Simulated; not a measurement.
# The crystal structure of NbAs

NbAs (space group I4₁md, No. 109); a = 3.439 Å and c = 11.592 Å. Cell and atoms were relaxed with PBEsol.

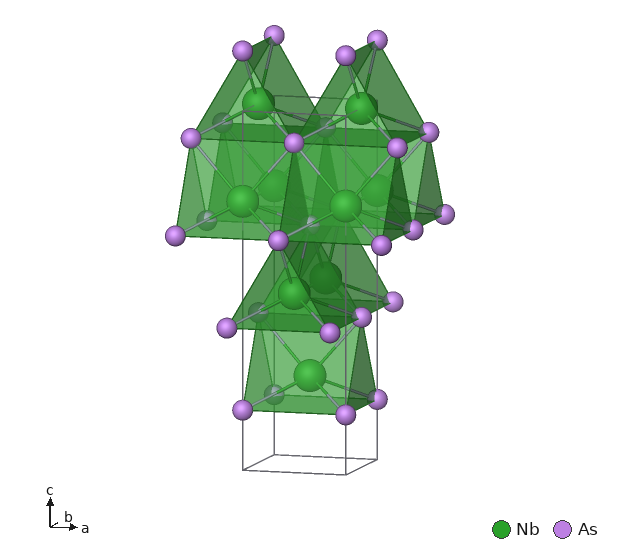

The Nb atoms sit inside the shaded polyhedra. Thin lines mark the conventional cell. Atoms beyond the cell are drawn where they complete the neighbours of those inside.

Each Nb has six As neighbours, 2.60–2.61 Å away, at the corners of a trigonal prism. The NbAs₆ trigonal prisms share faces, edges and corners with one another. Each As is bound to six Nb. Taken together, the bonds run through the whole crystal in three dimensions.

The conventional cell holds 4 formula units in 137.1 Å³, which makes a density of 8.13 g/cm³.

Run time: 8.6 s on 1 × NVIDIA GB200 (shared by up to 2 runs) with 16 threads of Arm Neoverse V2, shared host (cell relaxation, PBEsol, NbAs, 4 atoms, k-mesh 18×18×18, cutoff 420 eV).
